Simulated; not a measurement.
Related calculations, starting from Bi2Te3 (Tellurobismuthite).

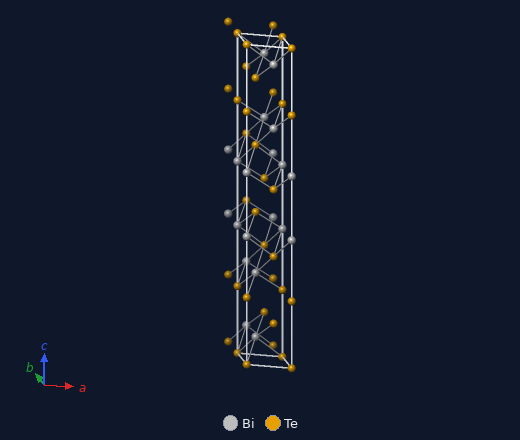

The structure (bismuth light grey, tellurium orange). Bonds to atoms that aren't drawn are left out. 1×2×1 conventional cells are drawn. Some periodic images of atoms are drawn too.

```
Bi Te
1.0
     2.19300    1.26613   10.16567
    -2.19300    1.26613   10.16567
     0.00000   -2.53226   10.16567
Bi Te
2 3
Direct
  0.40000 0.40000 0.40000
  0.60000 0.60000 0.60000
  0.00000 0.00000 0.00000
  0.20950 0.20950 0.20950
  0.79050 0.79050 0.79050
```

The cell and positions come from the Crystallography Open Database and are kept as given unless a step says otherwise. Spin-orbit coupling is left out unless a run names it.

Gaps on one mesh (4×4×4 mesh, 706 empty bands, screening to 150 eV, PAW set soft_1 files) as the start is changed. Program: an electronic-structure code.

| run | exact-exchange fraction | start gap (eV) | G0W0 gap (eV) |
| --- | --- | --- | --- |
| PBE | 0 | 0.300 | 0.501 |
| PBE with 10 % screened exact exchange | 0.1 | 0.425 | 0.554 |
| PBE with 20 % screened exact exchange | 0.2 | 0.567 | 0.605 |
| PBE with 30 % screened exact exchange | 0.3 | 0.725 | 0.661 |
| PBE with 75 % screened exact exchange | 0.75 | 1.610 | 0.960 |

Q: Fit the last column against the exact-exchange fraction by a straight line and predict the withheld run, PBE with 60 % screened exact exchange (exact-exchange fraction = 0.6). How good is the prediction?

Least squares: the means are x = 0.27 and y = 0.656 eV; Σ(x − x̄)(y − ȳ) = 0.2088 and Σ(x − x̄)² = 0.338, so the slope is 0.6178.

G0W0: 0.489 +0.6178 x eV, with an r.m.s. residual of 0.010 eV. It predicts 0.860 eV; the run gave 0.853 eV, a miss of −0.007 eV, 2 % of the range of the series. The prediction is good.

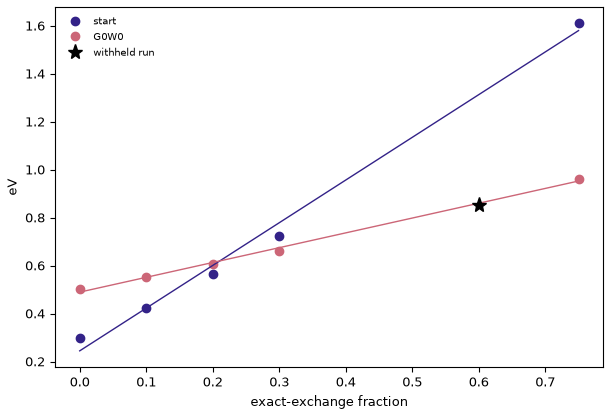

The fit and the withheld run.

The start's gap rises by 1.78 eV per unit and the G0W0 gap by 0.62 eV, 35 % of it: G0W0 removes part of the dependence on its start, not all.

Limits: not at the basis limit; model gap, bands may invert with spin-orbit coupling; mesh may overstate the screening; no spin-orbit coupling.

Measured cost of this study's runs, whether or not they are used above (G0W0, Bi2Te3, 5 atoms, k-mesh 4×4×4, cutoff 420 eV, 706 empty bands, screening cutoff 150 eV, contour deformation), all on 1 × NVIDIA H100 80GB HBM3 (shared by up to 6 runs) with 3 threads of AMD EPYC 7R13 (Zen 3), shared host:

| level | runs | wall time |
| --- | --- | --- |
| PBE | 1 | 79 s |
| screened hybrid | 5 | 3 to 5 min each |

[Paths, hosts, dates, memory and timing lines, banners, echoed tables and standing remarks are left out of the program output.]

[Logs are printed without paths, hosts, clocks, repeated set-up lines and the standing remarks that a program may print on its own settings, such as how far it seeks lower states.]

[Runs of the session that timed out or met a known fault of the program may be left out.]

[Cells called generated may have been cut or substituted from an entry of the Crystallography Open Database or the Materials Project.]

[Hosts, paths, dates, database ids (printed as entryN), source tags and the programs' standing remarks are cut or masked in the printed files.]
